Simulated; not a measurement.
# KCdF3: a jump into a vacancy on the F sites, part 3 of 4

Aim: for KCdF3, find the energy that an atom of F needs to jump into a neighbouring vacancy.

DFT PBE, scalar-relativistic, plane waves, PAW.

### Step 6. Half-way on the straight line, unrelaxed

Input file input.yaml:

```yaml
crystal:
  lattice:
    - [-4.4591227935, 4.4591227935, 4.4591227935]
    - [4.4591227935, -4.4591227935, 4.4591227935]
    - [4.4591227935, 4.4591227935, -4.4591227935]
  atoms:
    - { symbol: K, position: [-0.0068167527, 0.4977277743, 0.5000000755] }
    - { symbol: K, position: [0.5022723013, 0.0068168282, 0.5000000755] }
    - { symbol: K, position: [0.5022723013, 0.4977277743, -7.55e-08] }
    - { symbol: K, position: [0.0022721502, -0.0022723768, -7.55e-08] }
    - { symbol: Cd, position: [0.4974144722, 0.5025856663, 0.5000001385] }
    - { symbol: Cd, position: [0.0, 0.0, 0.5] }
    - { symbol: Cd, position: [0.0025855278, 0.5, 0.0025855278] }
    - { symbol: Cd, position: [0.5, -0.0025856663, -0.0025856663] }
    - { symbol: F, position: [-0.017939156, 0.7470992504, 0.2291600944] }
    - { symbol: F, position: [-0.017939156, 0.2529007496, 0.7349615936] }
    - { symbol: F, position: [0.517939156, 0.7470992504, 0.7650384064] }
    - { symbol: F, position: [0.6400384009, 0.3599618388, 0.5000002397] }
    - { symbol: F, position: [0.2529007552, 0.0179389108, 0.770839666] }
    - { symbol: F, position: [0.2529007552, 0.4820610892, 0.2349618443] }
    - { symbol: F, position: [0.7470992448, 0.0179389108, 0.2650381557] }
    - { symbol: F, position: [0.7621376513, 0.7262595844, 0.5000002452] }
    - { symbol: F, position: [0.2737406608, 0.2378625939, 0.5000002452] }
    - { symbol: F, position: [0.2320608495, 0.7679389164, -2.452e-07] }
    - { symbol: F, position: [0.7320608384, 0.2679389053, -2.452e-07] }
total_charge: 1
basis:
  ecutwfc: 420
kpoints:
  mp_grid: { grid: [4, 4, 4] }
hamiltonian:
  xc: pbe
scf:
  occupations: { method: gaussian, width: 0.05 }
output:
  forces: true
  stress: true
  eigenvalues: true
  write_density: true
  write_potential: true
  elf: true
  volumetric_format: npy
```

Launch:

```bash
> dft run input.yaml --threads 4 --pin off --max-ram 9216MiB --backend cpu --events-out ev --progress --plain --runs-dir out
```

Log:

```text
Warning: the atoms were moved onto the symmetric positions of the space group found under crystal.symmetry.tolerance 1.0e-5 (fractional; no operation is sought that the atoms, as they stand in a round, miss by more than twice it, and no atom is moved by as much as it), and the run uses the moved positions. Before a round's move an operation carried an atom to 3.09e-6 Å from where it should land, the largest such distance. Atom 17 (counting from 0) moved farthest, by 1.55e-6 Å; the longest move in fractions of the cell, of whichever atom, is 0.03 of the tolerance, in 1 round. To run the atoms as typed, lower crystal.symmetry.tolerance until the operations that they miss are no longer found, or set crystal.symmetry.detect: false (a key that needs symmetry detection or time reversal refuses this as the deck is read). The positions used, in the order of the run's atom list: position: [-0.006816790449999984, 0.4977277365, 0.49999999999999994]; position: [0.5022722635000001, 0.00681679045000003, 0.49999999999999994]; position: [0.5022722635000001, 0.4977277365, 0.0]; position: [0.0022722635000000306, -0.0022722635, 0.0]; position: [0.49741440295000006, 0.50258559705, 0.49999999999999994]; position: [3.863183530084952e-18, 3.451186704863578e-17, 0.49999999999999994]; position: [0.002585597050000006, 0.5, 0.002585597049999976]; position: [0.5, -0.002585597049999981, -0.0025855970500000174]; position: [-0.01793903340000004, 0.7470992476, 0.2291602142]; position: [-0.017939033425000014, 0.252900752375, 0.73496171895]; position: [0.517939033425, 0.747099247625, 0.7650382810499999]; position: [0.64003828105, 0.35996171895000006, 0.49999999999999994]; position: [0.2529007524, 0.01793903339999998, 0.7708397857999999]; position: [0.252900752375, 0.4820609665750001, 0.23496171894999998]; position: [0.747099247625, 0.017939033424999983, 0.26503828105]; position: [0.7621375287000001, 0.7262594618000001, 0.49999999999999994]; position: [0.2737405382, 0.2378624713, 0.49999999999999994]; position: [0.23206096655000003, 0.76793903345, -5.879143190328791e-17]; position: [0.7320609665500001, 0.26793903345000003, -5.879143190328791e-17];
Warning: RAYON_NUM_THREADS=4 ignored (pool sized by the plan → 4); use --threads N
Engine: dft, aarch64-unknown-linux-gnu
Pseudopotentials: kind: paw
Pseudopotential: K, paw, valence charge 9, recommended cutoff 420 eV (normal), K.paw
Pseudopotential: Cd, paw, valence charge 20, recommended cutoff 420 eV (normal), Cd.paw
Pseudopotential: F, paw, valence charge 7, recommended cutoff 420 eV (normal), F.paw
Functional definition: PBE
  parameter kappa = 0.804
  parameter beta = 0.06672455060314922
  exchange = pbe_x(kappa = kappa, mu = beta*pi^2/3)
  correlation = pbe_c(beta = beta)
Crystal: 19 atoms, lattice volume = 354.657 Å³
Basis set: ecut = 420 eV, 6963 PW (Γ), exchange–correlation on 108×108×108 points (8 copies of the dense FFT grid, shifted against one another)
Bands: 116, of which v1, the nominal top of the filled ones, is band 96 counted from 1 (95 counted from 0)
Symmetry: 4 space group operations
Space group: Fmm2 (ITA 42), of the structure as read, at distance tolerance 7.1e-5 Å
k-points: 18 of 64 (time reversal used)
Non-local potential: K, projectors of the file, l = 0: 3, l = 1: 2, l = 2: 2
Non-local potential: Cd, projectors of the file, l = 0: 3, l = 1: 2, l = 2: 2, l = 3: 1
Non-local potential: F, projectors of the file, l = 0: 2, l = 1: 2, l = 2: 1
PAW form: soft (Blöchl's): semilocal exchange-correlation on the pseudo side does not see the compensation charge
PAW one-centre angular grid: K, 110 points (default); XC on 64 Gauss nodes
PAW one-centre angular grid: Cd, 590 points (default); XC on 64 Gauss nodes
PAW one-centre angular grid: F, 110 points (default); XC on 64 Gauss nodes
Initial density: superposition of atomic densities (neutral atoms scaled as one to the charged cell's electrons: chi_scale 0, normalization atom), corrected by the library's trained network
Initial wavefunctions: pseudopotential atomic-orbital guess
Functional: x = pbe(κ = 0.804, μ = 0.2195149727645171), c = pbe(β = 0.06672455060314922)
SCF iter   1: F=—  HF=-48079.650812 eV  |F-HF|=—  |Δ(HF+E_count)|=         —  Δρ=2.04e-2  dr2=1.20e0  ethr=1.77e-3  ⟨swp⟩=6.0  Hψ=7752  notcnv=0  defer=101
preconditioner: auto → Resta (q_TF=auto, 2.463 Å⁻¹)  ε∞=3.3  [insulator: Δε(μ)=2.754 eV  Ē_g=16.312 eV  σ=0.050 eV  W_gap=1.00  n_scr=86 (ndim 8)  ℏωp=24.9 eV  f_vac=0.198  D(μ)=0.00/eV (n_scr^D=0)  ε∞_Penn≈3.3]
SCF iter   2: F=—  HF=-48079.235423 eV  |F-HF|=—  |Δ(HF+E_count)|=   4.15e-1  Δρ=4.18e-3  dr2=9.27e-2  ethr=6.27e-4  ⟨swp⟩=2.1  Hψ=3453  notcnv=0  defer=275
SCF iter   3: F=—  HF=-48079.216900 eV  |F-HF|=—  |Δ(HF+E_count)|=   1.85e-2  Δρ=2.03e-3  dr2=2.28e-2  ethr=4.83e-5  ⟨swp⟩=2.1  Hψ=2838  notcnv=0  defer=275
SCF iter   4: F=—  HF=-48079.216657 eV  |F-HF|=—  |Δ(HF+E_count)|=   2.43e-4  Δρ=1.15e-3  dr2=4.92e-3  ethr=1.19e-5  ⟨swp⟩=3.1  Hψ=4127  notcnv=0  defer=273
SCF iter   5: F=—  HF=-48079.217584 eV  |F-HF|=—  |Δ(HF+E_count)|=   9.27e-4  Δρ=2.90e-4  dr2=4.25e-4  ethr=2.56e-6  ⟨swp⟩=2.1  Hψ=2786  notcnv=0  defer=273
SCF iter   6: F=—  HF=-48079.218046 eV  |F-HF|=—  |Δ(HF+E_count)|=   4.62e-4  Δρ=2.18e-4  dr2=1.14e-4  ethr=2.21e-7  ⟨swp⟩=2.0  Hψ=3197  notcnv=0  defer=273
SCF iter   7: F=—  HF=-48079.218025 eV  |F-HF|=—  |Δ(HF+E_count)|=   2.13e-5  Δρ=6.85e-5  dr2=1.27e-5  ethr=5.91e-8  ⟨swp⟩=2.0  Hψ=3183  notcnv=0  defer=273
SCF iter   8: F=—  HF=-48079.217659 eV  |F-HF|=—  |Δ(HF+E_count)|=   3.66e-4  Δρ=1.88e-5  dr2=1.10e-6  ethr=6.61e-9  ⟨swp⟩=2.0  Hψ=3255  notcnv=0  defer=273
SCF iter   9: F=—  HF=-48079.217660 eV  |F-HF|=—  |Δ(HF+E_count)|=   1.07e-6  Δρ=1.11e-5  dr2=3.08e-7  ethr=5.73e-10  ⟨swp⟩=2.0  Hψ=3363  notcnv=0  defer=273
SCF iter  10: F=-48079.217660 eV  HF=-48079.217660 eV  |F-HF|=1.26e-9  |Δ(HF+E_count)|=   6.03e-8  Δρ=3.36e-6  dr2=3.09e-8  ethr=5.21e-11  ⟨swp⟩=16.1  Hψ=15640  notcnv=0
SCF 1 converged in 10 iterations: F = -48079.217660 eV  dr2 = 3.09e-8
SCF converged after 10 iterations
Free energy (F): -48079.217660 eV
Harris-Foulkes:  -48079.217660 eV  (|F-HF|=1.26e-9)
Internal energy: -48079.217660 eV  (E = F + TS)
E sigma→0 (E₀):  -48079.217660 eV
Fermi energy:    4.555505 eV
--- Per-component energies (eV) ---
  E_band       = -2900.530247
  E_kinetic    = 5296.450391
  E_local      = -26085.784636  (includes V_loc(G=0)·N_el)
  E_nonlocal   = 1003.295642
  E_hartree    = 11280.532858
  E_xc         = -2116.048050
  E_vxc        = -2658.139751  (∫ρ·V_xc dr)
  E_paw        = -21674.961169  (= ΣΔE_a)
  E_vpaw       = -3017.447593  (= ΣTr[D̂ρ^β])
  E_aug_tail   = 0.022575  (compensation charges beyond the density's cutoff)
  E_ewald      = -15782.725271
  E_smearing   = -0.000000  (= −TS)
  E_closure    = -0.000000  (closes the sum)
  E_deformation_potential = 11.835921  (in the stress; not in F)
  Σ components = -48079.217660   (vs F -48079.217660, Δ=0.00e0)
--- Forces (eV/Å), atoms counted from 1 ---
  atom   1  K     -0.05277912     0.05277912     0.06991462
  atom   2  K     -0.05277912     0.05277912    -0.06991462
  atom   3  K      0.06694768    -0.06694768     0.00000000
  atom   4  K      0.06694768    -0.06694768     0.00000000
  atom   5  Cd     4.76328077    -4.76328077     0.00000000
  atom   6  Cd     0.00992045    -0.00992045     0.00000000
  atom   7  Cd    -0.10653958     0.30920862     0.00000000
  atom   8  Cd    -0.30920862     0.10653958     0.00000000
  atom   9  F     -0.26277316    -0.15671579     0.00000000
  atom  10  F      0.32672288     0.07292012     0.00000000
  atom  11  F      0.34187725     0.06290750     0.00000000
  atom  12  F     -5.21458247     5.21458247     0.00000000
  atom  13  F      0.15671579     0.26277316     0.00000000
  atom  14  F     -0.06290750    -0.34187725     0.00000000
  atom  15  F     -0.07292012    -0.32672288     0.00000000
  atom  16  F      0.14839491    -0.14839491     1.03209416
  atom  17  F      0.14839491    -0.14839491    -1.03209416
  atom  18  F      0.05265605    -0.05265605     0.00000000
  atom  19  F      0.05265605    -0.05265605     0.00000000
  max |Σ_I F_I| component: 2.47e-5 eV/Å
--- Stress (GPa, compression-positive) ---
        3.001797      -3.259940       0.000000
       -3.259940       3.001797       0.000000
        0.000000       0.000000       1.171776
  P = ⅓ Tr σ = 2.3918 GPa (23.918 kbar)
--- Band table (eV; the first three rows and the last of 18) ---
  k-point 0: bands = ["-96.4317", "-96.4317", "-95.8193", "-95.4922", "-57.6177", "-57.6177", "-57.5048", "-57.5046", "-57.4838", "-57.4838", "-56.9332", "-56.9317", "-56.9161", "-56.6972", "-56.6252", "-56.5524", "-24.2867", "-24.2829", "-23.8814", "-23.8747", "-17.8324", "-17.5606", "-17.4656", "-17.3976", "-17.3842", "-17.3243", "-17.2953", "-17.2260", "-17.1819", "-16.8766", "-16.8353", "-7.8268", "-7.7870", "-7.7770", "-7.7655", "-7.7438", "-7.7268", "-7.4161", "-7.3990", "-7.3798", "-7.3688", "-7.3465", "-7.3411", "-3.3492", "-3.1403", "-3.0977", "-2.7927", "-2.6258", "-2.6117", "-2.6050", "-2.6048", "-2.5452", "-2.5244", "-2.4588", "-2.4219", "-2.4134", "-2.1400", "-1.9964", "-1.9725", "-1.9723", "-1.9467", "-1.7305", "-1.6961", "-0.2954", "-0.1727", "0.0752", "0.0865", "0.2764", "0.3866", "0.6734", "0.9682", "1.1402", "1.2254", "1.2860", "1.2864", "1.3065", "1.3774", "1.4260", "1.4276", "1.4383", "1.5224", "1.5630", "1.6201", "1.6907", "1.7296", "1.7329", "1.8052", "1.8534", "1.9194", "1.9399", "2.0548", "2.1059", "2.1806", "2.2884", "2.8546", "3.3491", "5.7619", "8.6914", "9.2350", "9.7217", "10.3523", "10.6597", "11.2681", "11.3168", "11.5032", "11.6946", "11.8782", "11.9033", "11.9644", "12.0175", "12.0872", "12.8163", "13.3705", "13.5812", "13.5868", "13.6949"]
  k-point 1: bands = ["-96.4317", "-96.4317", "-95.8193", "-95.4922", "-57.6177", "-57.6177", "-57.5048", "-57.5046", "-57.4837", "-57.4837", "-56.9332", "-56.9317", "-56.9161", "-56.6972", "-56.6252", "-56.5524", "-24.2866", "-24.2829", "-23.8813", "-23.8747", "-17.8320", "-17.5591", "-17.4648", "-17.4042", "-17.3788", "-17.3249", "-17.2894", "-17.2363", "-17.1794", "-16.8767", "-16.8344", "-7.8258", "-7.7897", "-7.7765", "-7.7648", "-7.7386", "-7.7307", "-7.4102", "-7.4086", "-7.3805", "-7.3695", "-7.3469", "-7.3418", "-3.3300", "-3.0703", "-3.0321", "-2.7922", "-2.6965", "-2.6141", "-2.6017", "-2.5757", "-2.5615", "-2.5198", "-2.4539", "-2.4382", "-2.2919", "-2.1426", "-2.1209", "-1.9711", "-1.9711", "-1.9529", "-1.7489", "-1.7285", "-0.6757", "-0.3089", "0.1006", "0.1314", "0.4316", "0.6500", "0.7658", "0.9401", "1.1130", "1.1866", "1.2392", "1.3358", "1.3776", "1.4127", "1.4238", "1.4563", "1.4674", "1.5610", "1.6082", "1.6121", "1.6867", "1.7236", "1.7426", "1.7920", "1.8471", "1.8922", "1.9205", "2.0653", "2.1177", "2.1722", "2.2535", "2.6581", "3.3321", "6.1824", "8.5136", "8.6818", "9.4035", "10.5874", "10.7742", "10.8442", "11.1654", "11.3711", "11.4878", "11.9611", "12.0148", "12.3404", "12.3673", "12.4187", "12.7729", "13.3114", "13.4369", "13.4629", "13.4959"]
  k-point 2: bands = ["-96.4317", "-96.4317", "-95.8193", "-95.4922", "-57.6177", "-57.6177", "-57.5048", "-57.5046", "-57.4838", "-57.4837", "-56.9332", "-56.9317", "-56.9161", "-56.6972", "-56.6252", "-56.5524", "-24.2865", "-24.2830", "-23.8812", "-23.8748", "-17.8316", "-17.5575", "-17.4641", "-17.4093", "-17.3743", "-17.3260", "-17.2777", "-17.2531", "-17.1763", "-16.8769", "-16.8336", "-7.8250", "-7.7928", "-7.7760", "-7.7640", "-7.7343", "-7.7332", "-7.4182", "-7.4043", "-7.3811", "-7.3702", "-7.3474", "-7.3426", "-3.3153", "-2.9917", "-2.9370", "-2.8083", "-2.6589", "-2.6174", "-2.6026", "-2.5989", "-2.5853", "-2.5145", "-2.4537", "-2.4490", "-2.3357", "-2.1453", "-2.0527", "-2.0067", "-1.9698", "-1.9593", "-1.8502", "-1.7263", "-0.9630", "-0.3226", "0.1158", "0.2160", "0.4942", "0.6255", "0.8628", "0.9259", "1.1519", "1.1610", "1.2116", "1.3676", "1.3707", "1.4306", "1.4355", "1.5134", "1.5404", "1.5694", "1.5829", "1.6676", "1.7106", "1.7279", "1.7616", "1.8308", "1.8751", "1.8853", "1.9518", "2.0276", "2.1314", "2.1633", "2.2896", "2.3359", "3.3000", "6.8716", "7.8387", "8.3772", "9.1769", "10.5681", "10.7467", "10.8896", "10.9004", "11.5009", "11.7281", "11.8307", "12.0518", "12.5102", "12.5606", "12.7101", "12.9889", "13.0382", "13.0978", "13.3808", "13.4150"]
  k-point 17: bands = ["-96.4317", "-96.4317", "-95.8193", "-95.4922", "-57.6177", "-57.6177", "-57.5048", "-57.5046", "-57.4838", "-57.4838", "-56.9332", "-56.9317", "-56.9161", "-56.6972", "-56.6252", "-56.5524", "-24.2863", "-24.2832", "-23.8810", "-23.8749", "-17.8337", "-17.5601", "-17.4625", "-17.4102", "-17.3732", "-17.3532", "-17.2755", "-17.2235", "-17.1785", "-16.8770", "-16.8320", "-7.8260", "-7.7943", "-7.7831", "-7.7632", "-7.7365", "-7.7338", "-7.4152", "-7.4032", "-7.3818", "-7.3790", "-7.3467", "-7.3314", "-3.3352", "-3.1700", "-3.0533", "-2.8312", "-2.7675", "-2.6035", "-2.5837", "-2.5669", "-2.5353", "-2.5158", "-2.4998", "-2.4529", "-2.1543", "-2.1105", "-1.9851", "-1.9576", "-1.9367", "-1.7972", "-1.7226", "-1.6001", "-1.2785", "0.0989", "0.2384", "0.2642", "0.4372", "0.5944", "0.6290", "0.7655", "1.0739", "1.0743", "1.1171", "1.3530", "1.3614", "1.3786", "1.4087", "1.5144", "1.5368", "1.6104", "1.6300", "1.6333", "1.6981", "1.7687", "1.7852", "1.7953", "1.8560", "1.8564", "1.9768", "2.0428", "2.1301", "2.1387", "2.1932", "2.3580", "3.3366", "7.3645", "7.8345", "8.5974", "9.3877", "9.7457", "9.8977", "10.5987", "10.7115", "11.1290", "11.1438", "12.0601", "12.1705", "12.5649", "12.6386", "12.9912", "13.1551", "13.1803", "13.2066", "13.4220", "13.6230"]
```

Run time: 33 s. Hardware: 4 threads of Arm Neoverse V1, shared host; peak memory 1.4 GiB.

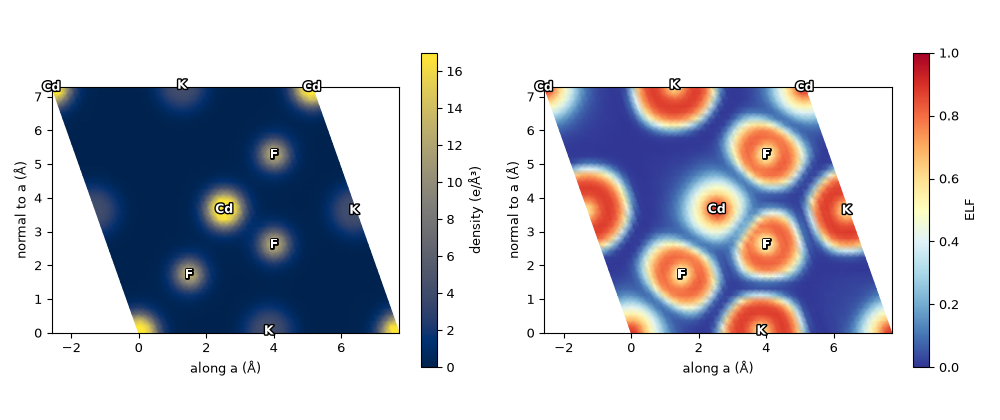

Density (left) and ELF (right) in a lattice plane of the grid's cell (edges 7.72 and 7.72 Å, at 0.500 of the third edge), which holds K and Cd and F. Only atoms in the plane are labelled; the density scale stops at 16.99 e/Å³. Both are smooth fields of the valence electrons: close to the nuclei they are not physical.

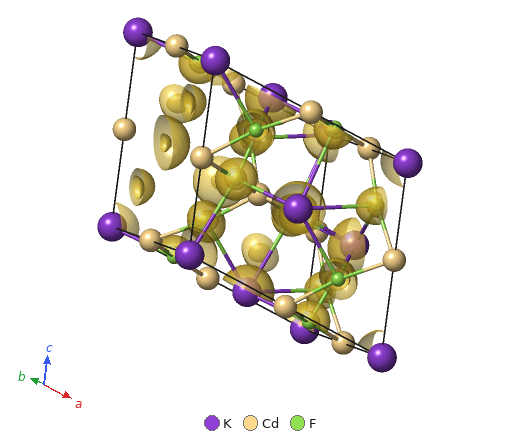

Surface of ELF = 0.77, drawn in one cell.

Outside the cores ELF peaks at 0.83 in the shell around F, 0.6 Å from F; 0.83 beside F, off the lines to its neighbours, 0.5 Å from F.

(Part 3 of 4 ends here.)
